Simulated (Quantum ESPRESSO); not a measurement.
# E(q) of MnPd from supercells

Wanted: E(q) of MnPd at simple fractions of a reciprocal vector.

Main program and level: Quantum ESPRESSO 7.5; LDA; plane waves with GBRV 1.5 LDA potentials, no spin-orbit coupling, flat spiral in a supercell.

## Step 1: Set-up

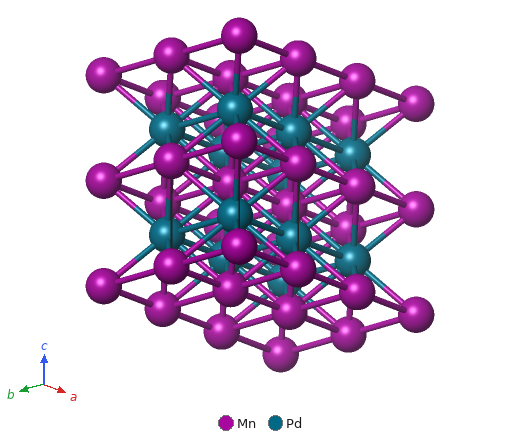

The cell as given, from a free direction (manganese purple, palladium blue). 3×2×2 cells are drawn. Some periodic images of atoms are drawn too.

The cell comes from the Crystallography Open Database.

## Step 2: Parallel moments, one cell

The input, pw.in:

```
&CONTROL
  calculation = 'scf'
  prefix = 'pwscf'
  outdir = './tmp'
  pseudo_dir = './pseudo'
  disk_io = 'nowf'
/
&SYSTEM
  ibrav = 0
  celldm(1) = 8
  nat = 2
  ntyp = 2
  ecutwfc = 34
  ecutrho = 238
  nbnd = 46
  occupations = 'smearing'
  smearing = 'fd'
  degauss = 0.00367493
  noncolin = .true.
  starting_magnetization(1) = 0.2333
  angle1(1) = 90
  angle2(1) = 0
  starting_magnetization(2) = 0
/
&ELECTRONS
  conv_thr = 4d-09
  electron_maxstep = 150
  mixing_beta = 0.3
/
ATOMIC_SPECIES
Mn     54.9380 mn_lda_v1.5.uspp.F.UPF
Pd    106.4200 pd_lda_v1.4.uspp.F.UPF
CELL_PARAMETERS alat
   0.6795927575685    0.0000000000000    0.0000000000000
   0.0000000000000    0.6795927575685    0.0000000000000
   0.0000000000000    0.0000000000000    0.8468335195979
ATOMIC_POSITIONS crystal
Mn      0.0000000000    0.0000000000    0.0000000000
Pd      0.5000000000    0.5000000000    0.5000000000
K_POINTS automatic
6 6 12 0 0 0
```

Started as:

```
$ OMP_NUM_THREADS=1 mpirun -n 4 pw.x -nk 4 -in pw.in > pw.out
```

What it wrote:

```text
Program PWSCF v.7.5 starts

     Message from routine setup:
     using ibrav=0 with symmetry is DISCOURAGED, use correct ibrav instead

     K-points division:     npool     =       4
     Subspace diagonalization in iterative solution of the eigenvalue problem:

     G-vector sticks info
     --------------------
     sticks:   dense  smooth     PW     G-vecs:    dense   smooth      PW
     Sum         561     325    109                12441     5341    1035

     Using Slab Decomposition

     bravais-lattice index     =            0
     lattice parameter (alat)  =       8.0000  a.u.
     unit-cell volume          =     200.2468 (a.u.)^3
     number of atoms/cell      =            2
     number of atomic types    =            2
     number of electrons       =        31.00
     number of Kohn-Sham states=           46
     kinetic-energy cutoff     =      34.0000  Ry
     charge density cutoff     =     238.0000  Ry
     scf convergence threshold =      4.0E-09
     mixing beta               =       0.3000
     number of iterations used =            8  plain     mixing
     Exchange-correlation=  SLA  PZ   NOGX NOGC
                           (   1   1   0   0   0   0   0)
     Noncollinear calculation without spin-orbit

     celldm(1)=   8.000000  celldm(2)=   0.000000  celldm(3)=   0.000000
     celldm(4)=   0.000000  celldm(5)=   0.000000  celldm(6)=   0.000000

     crystal axes: (cart. coord. in units of alat)
               a(1) = (   0.679593   0.000000   0.000000 )
               a(2) = (   0.000000   0.679593   0.000000 )
               a(3) = (   0.000000   0.000000   0.846834 )

     reciprocal axes: (cart. coord. in units 2 pi/alat)
               b(1) = (  1.471469  0.000000  0.000000 )
               b(2) = (  0.000000  1.471469  0.000000 )
               b(3) = (  0.000000  0.000000  1.180870 )

     PseudoPot. # 1 for Mn read from file:
     mn_lda_v1.5.uspp.F.UPF
     Pseudo is Ultrasoft + core correction, Zval = 15.0
     Generated by new atomic code, or converted to UPF format
     Using radial grid of  859 points,  6 beta functions with:
                l(1) =   0
                l(2) =   0
                l(3) =   1
                l(4) =   1
                l(5) =   2
                l(6) =   2
     Q(r) pseudized with  8 coefficients,  rinner =    0.950   0.950   0.950
                                                       0.950   0.950

     PseudoPot. # 2 for Pd read from file:
     pd_lda_v1.4.uspp.F.UPF
     Pseudo is Ultrasoft + core correction, Zval = 16.0
     Generated by new atomic code, or converted to UPF format
     Using radial grid of  887 points,  6 beta functions with:
                l(1) =   0
                l(2) =   0
                l(3) =   1
                l(4) =   1
                l(5) =   2
                l(6) =   2
     Q(r) pseudized with  8 coefficients,  rinner =    1.130   1.130   1.130
                                                       1.130   1.130

     atomic species   valence    mass     pseudopotential
     Mn               15.00    54.93800     Mn( 1.00)
     Pd               16.00   106.42000     Pd( 1.00)

      8 Sym. Ops., with inversion, found

   Cartesian axes

     site n.     atom                  positions (alat units)
         1        Mn     tau(   1) = (   0.0000000   0.0000000   0.0000000  )
         2        Pd     tau(   2) = (   0.3397964   0.3397964   0.4234168  )

     number of k points=   112  Fermi-Dirac smearing, width (Ry)=  0.0037

     Number of k-points >= 100: set verbosity='high' to print them.

     Dense  grid:    12441 G-vectors     FFT dimensions: (  27,  27,  36)

     Smooth grid:     5341 G-vectors     FFT dimensions: (  24,  24,  25)

     Check: negative core charge=   -0.000021
     Generating pointlists ...
     new r_m :   0.2642 (alat units)  2.1136 (a.u.) for type    1
     new r_m :   0.2642 (alat units)  2.1136 (a.u.) for type    2

     Initial potential from superposition of free atoms

     starting charge      29.9999, renormalised to      31.0000

     negative rho (up, down):  7.278E-02 0.000E+00

 ==============================================================================
     atom number    1 relative position :    0.0000   0.0000   0.0000
     charge :    13.758580  (integrated on a sphere of radius 0.264)
     magnetization :          3.174868    0.000000    0.000000
     magnetization/charge:    0.230755    0.000000    0.000000
     polar coord.: r, theta, phi [deg] :     3.174868   90.000000    0.000000

 ==============================================================================

 ==============================================================================
     atom number    2 relative position :    0.3398   0.3398   0.4234
     charge :    14.986729  (integrated on a sphere of radius 0.264)
     magnetization :          0.060256    0.000000    0.000000
     magnetization/charge:    0.004021    0.000000    0.000000
     polar coord.: r, theta, phi [deg] :     0.060256   90.000000    0.000000

 ==============================================================================
     Starting wfcs are   50 randomized atomic wfcs

     Self-consistent Calculation

     iteration #  1     ecut=    34.00 Ry     beta= 0.30
     Davidson diagonalization with overlap
     ethr =  1.00E-02,  avg # of iterations =  3.8

     negative rho (up, down):  7.222E-02 0.000E+00

     total energy              =    -408.90825606 Ry
     estimated scf accuracy    <       4.23714950 Ry

     total magnetization       =     2.43    -0.00    -0.00 Bohr mag/cell
     absolute magnetization    =     2.59 Bohr mag/cell

     iteration #  2     ecut=    34.00 Ry     beta= 0.30
     Davidson diagonalization with overlap
     ethr =  1.00E-02,  avg # of iterations =  2.0

     negative rho (up, down):  7.324E-02 0.000E+00

     total energy              =    -409.42416495 Ry
     estimated scf accuracy    <       3.98566144 Ry

     total magnetization       =     2.35     0.00     0.00 Bohr mag/cell
     absolute magnetization    =     2.39 Bohr mag/cell

     iteration #  3     ecut=    34.00 Ry     beta= 0.30
     Davidson diagonalization with overlap
     ethr =  1.00E-02,  avg # of iterations =  1.6

     negative rho (up, down):  7.342E-02 0.000E+00

     total energy              =    -409.93987333 Ry
     estimated scf accuracy    <       0.15590927 Ry

     total magnetization       =     3.97    -0.00    -0.00 Bohr mag/cell
     absolute magnetization    =     3.99 Bohr mag/cell

     [... further iterations left out ...]

     iteration #  9     ecut=    34.00 Ry     beta= 0.30
     Davidson diagonalization with overlap
     ethr =  3.89E-07,  avg # of iterations =  1.5

     negative rho (up, down):  7.425E-02 0.000E+00

     total energy              =    -409.97008159 Ry
     estimated scf accuracy    <       0.00001810 Ry

     total magnetization       =     4.29    -0.00     0.00 Bohr mag/cell
     absolute magnetization    =     4.33 Bohr mag/cell

     iteration # 10     ecut=    34.00 Ry     beta= 0.30
     Davidson diagonalization with overlap
     ethr =  5.84E-08,  avg # of iterations =  1.8

     negative rho (up, down):  7.425E-02 0.000E+00

     total energy              =    -409.97008418 Ry
     estimated scf accuracy    <       0.00000146 Ry

     total magnetization       =     4.29     0.00    -0.00 Bohr mag/cell
     absolute magnetization    =     4.34 Bohr mag/cell

     iteration # 11     ecut=    34.00 Ry     beta= 0.30
     Davidson diagonalization with overlap
     ethr =  4.73E-09,  avg # of iterations =  1.9

     negative rho (up, down):  7.425E-02 0.000E+00

     total energy              =    -409.97008449 Ry
     estimated scf accuracy    <       0.00000019 Ry

     total magnetization       =     4.29     0.00     0.00 Bohr mag/cell
     absolute magnetization    =     4.33 Bohr mag/cell

     iteration # 12     ecut=    34.00 Ry     beta= 0.30
     Davidson diagonalization with overlap
     ethr =  6.26E-10,  avg # of iterations =  1.3

     negative rho (up, down):  7.425E-02 0.000E+00

 ==============================================================================
     atom number    1 relative position :    0.0000   0.0000   0.0000
     charge :    13.564316  (integrated on a sphere of radius 0.264)
     magnetization :          3.774557    0.000000   -0.000000
     magnetization/charge:    0.278271    0.000000   -0.000000
     polar coord.: r, theta, phi [deg] :     3.774557   90.000000    0.000000

 ==============================================================================

 ==============================================================================
     atom number    2 relative position :    0.3398   0.3398   0.4234
     charge :    14.374759  (integrated on a sphere of radius 0.264)
     magnetization :          0.376514   -0.000000    0.000000
     magnetization/charge:    0.026193   -0.000000    0.000000
     polar coord.: r, theta, phi [deg] :     0.376514   90.000000   -0.000000

 ==============================================================================

     End of self-consistent calculation

     Number of k-points >= 100: set verbosity='high' to print the bands.

     the Fermi energy is    16.4974 ev

!    total energy              =    -409.97008452 Ry
     estimated scf accuracy    <          3.0E-09 Ry
     smearing contrib. (-TS)   =      -0.00077948 Ry
     internal energy E=F+TS    =    -409.96930503 Ry

     The total energy is F=E-TS. E is the sum of the following terms:
     one-electron contribution =    -146.51850414 Ry
     hartree contribution      =      92.99145868 Ry
     xc contribution           =     -57.42987444 Ry
     ewald contribution        =    -299.01238513 Ry

     total magnetization       =     4.29    -0.00    -0.00 Bohr mag/cell
     absolute magnetization    =     4.33 Bohr mag/cell

     convergence has been achieved in  12 iterations

=------------------------------------------------------------------------------=
   JOB DONE.
=------------------------------------------------------------------------------=
```

Run time: 34 s. Hardware: 4 MPI ranks of Arm Neoverse V1, shared host; peak memory 0.37 GiB; 2.3 min of CPU time.

Spin moment in the atom's sphere by atom:

```tsv
atom	x (μB)	y (μB)	z (μB)	size
Mn1	3.77	0.00	0.00	3.77
Pd2	0.38	0.00	0.00	0.38
```

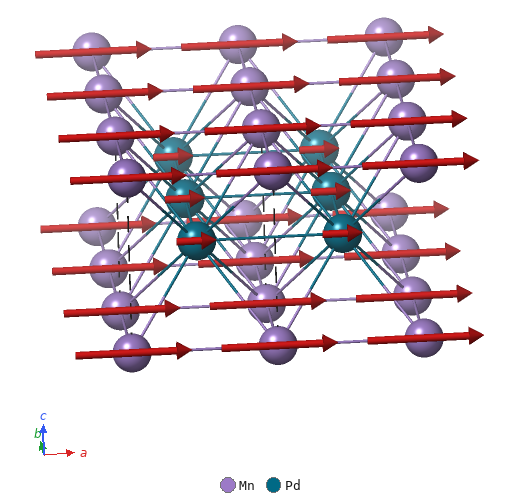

Spin moment in the atom's sphere as arrows, the longest 3.77 μB. Each arrow also spans its atom, so small moments look longer than they are. 2×3×1 cells are drawn. Some periodic images of atoms are drawn too.

This step gave:

* smearing term TS: 0.01061 eV
* magnetization: 4.292, 0, 0 μB
* absolute magnetization: 4.335 μB
* final state: ferromagnetic

## Step 3: One turn in 2 cells along the input cell's c

Neighbouring cells are turned by 180° in the xy plane; the cell holds 4 atoms.

The input, pw.in:

```
&CONTROL
  calculation = 'scf'
  prefix = 'pwscf'
  outdir = './tmp'
  pseudo_dir = './pseudo'
  disk_io = 'nowf'
/
&SYSTEM
  ibrav = 0
  celldm(1) = 8
  nat = 4
  ntyp = 4
  ecutwfc = 34
  ecutrho = 238
  nbnd = 82
  occupations = 'smearing'
  smearing = 'fd'
  degauss = 0.00367493
  noncolin = .true.
  starting_magnetization(1) = 0.2333
  angle1(1) = 90
  angle2(1) = 0
  starting_magnetization(2) = 0.2333
  angle1(2) = 90
  angle2(2) = 180
  starting_magnetization(3) = 0
  starting_magnetization(4) = 0
/
&ELECTRONS
  conv_thr = 8d-09
  electron_maxstep = 150
  mixing_beta = 0.3
/
ATOMIC_SPECIES
Mn1    54.9380 mn_lda_v1.5.uspp.F.UPF
Mn2    54.9380 mn_lda_v1.5.uspp.F.UPF
Pd1   106.4200 pd_lda_v1.4.uspp.F.UPF
Pd2   106.4200 pd_lda_v1.4.uspp.F.UPF
CELL_PARAMETERS alat
   0.6795927575685    0.0000000000000    0.0000000000000
   0.0000000000000    0.6795927575685    0.0000000000000
   0.0000000000000    0.0000000000000    1.6936670391958
ATOMIC_POSITIONS crystal
Mn1     0.0000000000    0.0000000000    0.0000000000
Mn2     0.0000000000    0.0000000000    0.5000000000
Pd1     0.5000000000    0.5000000000    0.2500000000
Pd2     0.5000000000    0.5000000000    0.7500000000
K_POINTS automatic
6 6 6 0 0 0
```

What it wrote:

```text
     [... lines left out ...]
Program PWSCF v.7.5 starts
     [... lines left out ...]
     number of atoms/cell      =            4
     [... lines left out ...]
     number of electrons       =        62.00
     number of Kohn-Sham states=           82
     kinetic-energy cutoff     =      34.0000  Ry
     charge density cutoff     =     238.0000  Ry
     scf convergence threshold =      8.0E-09
     [... lines left out ...]
     Noncollinear calculation without spin-orbit
     [... lines left out ...]
      4 Sym. Ops. (no inversion) found
     [... lines left out ...]
     number of k points=    96  Fermi-Dirac smearing, width (Ry)=  0.0037
     [... lines left out ...]
     iteration # 15     ecut=    34.00 Ry     beta= 0.30
     [... lines left out ...]
     atom number    1 relative position :    0.0000   0.0000   0.0000
     [... lines left out ...]
     magnetization :          3.710211    0.000000    0.000000
     [... lines left out ...]
     atom number    2 relative position :    0.0000   0.0000   0.8468
     [... lines left out ...]
     magnetization :         -3.710104   -0.000000    0.000000
     [... lines left out ...]
     atom number    3 relative position :    0.3398   0.3398   0.4234
     [... lines left out ...]
     magnetization :          0.000004    0.000000   -0.000000
     [... lines left out ...]
     atom number    4 relative position :    0.3398   0.3398   1.2703
     [... lines left out ...]
     magnetization :          0.000003    0.000000   -0.000000
     [... lines left out ...]
     the Fermi energy is    16.5838 ev
!    total energy              =    -819.93678824 Ry
     estimated scf accuracy    <          3.0E-09 Ry
     smearing contrib. (-TS)   =      -0.00258072 Ry
     [... lines left out ...]
     total magnetization       =     0.00     0.00     0.00 Bohr mag/cell
     absolute magnetization    =     7.95 Bohr mag/cell
     convergence has been achieved in  15 iterations
```

It took 2.8 min on 4 MPI ranks; peak memory 0.72 GiB.

Spin moment in the atom's sphere by atom:

```tsv
atom	x (μB)	y (μB)	z (μB)	size
Mn1	3.71	0.00	0.00	3.71
Mn2	-3.71	0.00	0.00	3.71
Pd3	0.00	0.00	0.00	0.00
Pd4	0.00	0.00	0.00	0.00
```

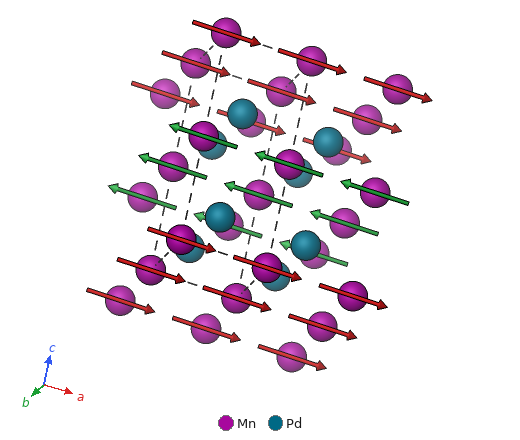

Spin moment in the atom's sphere as arrows, the longest 3.71 μB. The two directions have two colours. 2×2×1 cells are drawn. Some periodic images of atoms are drawn too.

Read from the output:

```
smearing term TS       : 0.03511 eV
magnetization          : 0, 0, 0 μB
absolute magnetization : 7.947 μB
final state            : antiferromagnetic
```

## Step 4: One turn in 3 cells along the input cell's c

Neighbouring cells are turned by 120° in the xy plane; the cell holds 6 atoms.

The input, pw.in:

```
&CONTROL
  calculation = 'scf'
  prefix = 'pwscf'
  outdir = './tmp'
  pseudo_dir = './pseudo'
  disk_io = 'nowf'
/
&SYSTEM
  ibrav = 0
  celldm(1) = 8
  nat = 6
  ntyp = 6
  ecutwfc = 34
  ecutrho = 238
  nbnd = 118
  occupations = 'smearing'
  smearing = 'fd'
  degauss = 0.00367493
  noncolin = .true.
  starting_magnetization(1) = 0.2333
  angle1(1) = 90
  angle2(1) = 0
  starting_magnetization(2) = 0.2333
  angle1(2) = 90
  angle2(2) = 120
  starting_magnetization(3) = 0.2333
  angle1(3) = 90
  angle2(3) = -120
  starting_magnetization(4) = 0
  starting_magnetization(5) = 0
  starting_magnetization(6) = 0
/
&ELECTRONS
  conv_thr = 1.2d-08
  electron_maxstep = 150
  mixing_beta = 0.3
/
ATOMIC_SPECIES
Mn1    54.9380 mn_lda_v1.5.uspp.F.UPF
Mn2    54.9380 mn_lda_v1.5.uspp.F.UPF
Mn3    54.9380 mn_lda_v1.5.uspp.F.UPF
Pd1   106.4200 pd_lda_v1.4.uspp.F.UPF
Pd2   106.4200 pd_lda_v1.4.uspp.F.UPF
Pd3   106.4200 pd_lda_v1.4.uspp.F.UPF
CELL_PARAMETERS alat
   0.6795927575685    0.0000000000000    0.0000000000000
   0.0000000000000    0.6795927575685    0.0000000000000
   0.0000000000000    0.0000000000000    2.5405005587938
ATOMIC_POSITIONS crystal
Mn1     0.0000000000    0.0000000000    0.0000000000
Mn2     0.0000000000    0.0000000000    0.3333333333
Mn3     0.0000000000    0.0000000000    0.6666666667
Pd1     0.5000000000    0.5000000000    0.1666666667
Pd2     0.5000000000    0.5000000000    0.5000000000
Pd3     0.5000000000    0.5000000000    0.8333333333
K_POINTS automatic
6 6 4 0 0 0
```

What it wrote:

```text
     [... lines left out ...]
Program PWSCF v.7.5 starts
     [... lines left out ...]
     number of atoms/cell      =            6
     [... lines left out ...]
     number of electrons       =        93.00
     number of Kohn-Sham states=          118
     kinetic-energy cutoff     =      34.0000  Ry
     charge density cutoff     =     238.0000  Ry
     scf convergence threshold =      1.2E-08
     [... lines left out ...]
     Noncollinear calculation without spin-orbit
     [... lines left out ...]
      2 Sym. Ops. (no inversion) found
     [... lines left out ...]
     number of k points=   108  Fermi-Dirac smearing, width (Ry)=  0.0037
     [... lines left out ...]
     iteration # 20     ecut=    34.00 Ry     beta= 0.30
     [... lines left out ...]
     atom number    1 relative position :    0.0000   0.0000   0.0000
     [... lines left out ...]
     magnetization :          3.729713   -0.000463    0.000000
     [... lines left out ...]
     atom number    2 relative position :    0.0000   0.0000   0.8468
     [... lines left out ...]
     magnetization :         -1.865456    3.229485   -0.000000
     [... lines left out ...]
     atom number    3 relative position :    0.0000   0.0000   1.6937
     [... lines left out ...]
     magnetization :         -1.865059   -3.229789    0.000000
     [... lines left out ...]
     atom number    4 relative position :    0.3398   0.3398   0.4234
     [... lines left out ...]
     magnetization :          0.091126    0.157848   -0.000000
     [... lines left out ...]
     atom number    5 relative position :    0.3398   0.3398   1.2703
     [... lines left out ...]
     magnetization :         -0.182376   -0.000008   -0.000000
     [... lines left out ...]
     atom number    6 relative position :    0.3398   0.3398   2.1171
     [... lines left out ...]
     magnetization :          0.091144   -0.157893    0.000000
     [... lines left out ...]
     the Fermi energy is    16.5482 ev
!    total energy              =   -1229.90834738 Ry
     estimated scf accuracy    <          8.5E-09 Ry
     smearing contrib. (-TS)   =      -0.00305054 Ry
     [... lines left out ...]
     total magnetization       =    -0.00    -0.00     0.00 Bohr mag/cell
     absolute magnetization    =    12.39 Bohr mag/cell
     convergence has been achieved in  20 iterations
```

Wall time 9.7 min (4 MPI ranks); peak memory 1.4 GiB.

Spin moment in the atom's sphere by atom:

```tsv
atom	x (μB)	y (μB)	z (μB)	size
Mn1	3.73	0.00	0.00	3.73
Mn2	-1.87	3.23	0.00	3.73
Mn3	-1.87	-3.23	0.00	3.73
Pd4	0.09	0.16	0.00	0.18
Pd5	-0.18	0.00	0.00	0.18
Pd6	0.09	-0.16	0.00	0.18
```

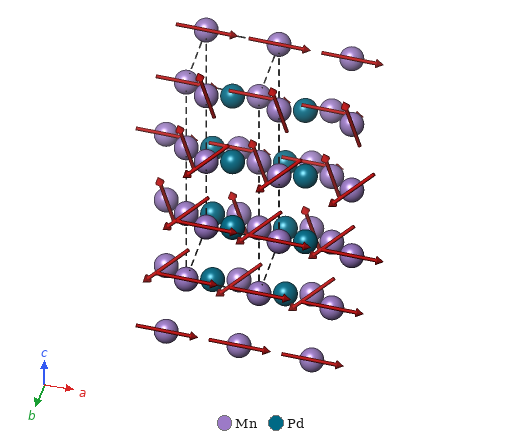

Spin moment in the atom's sphere as arrows, the longest 3.73 μB. 2×2×1 cells are drawn. Some periodic images of atoms are drawn too.

Read from the output:

* smearing term TS: 0.04150 eV
* magnetization: -0.001, -0.001, 0 μB
* absolute magnetization: 12.39 μB
* final state: non-collinear

(Continued in part 2 of 2.)

[Logs and program files are shortened in this print: banners, set-up blocks, solver, clock and traceback lines can be left out without a mark of their own.]

[Logs are printed without paths, hosts, clocks, repeated set-up lines and the standing remarks that a program may print on its own settings, such as how far it seeks lower states.]

[Hosts, paths, dates, database ids (printed as entryN), source tags and the programs' standing remarks are cut or masked in the printed files.]

[Where a cell is said to come from a database of computed structures, the database is the Materials Project.]
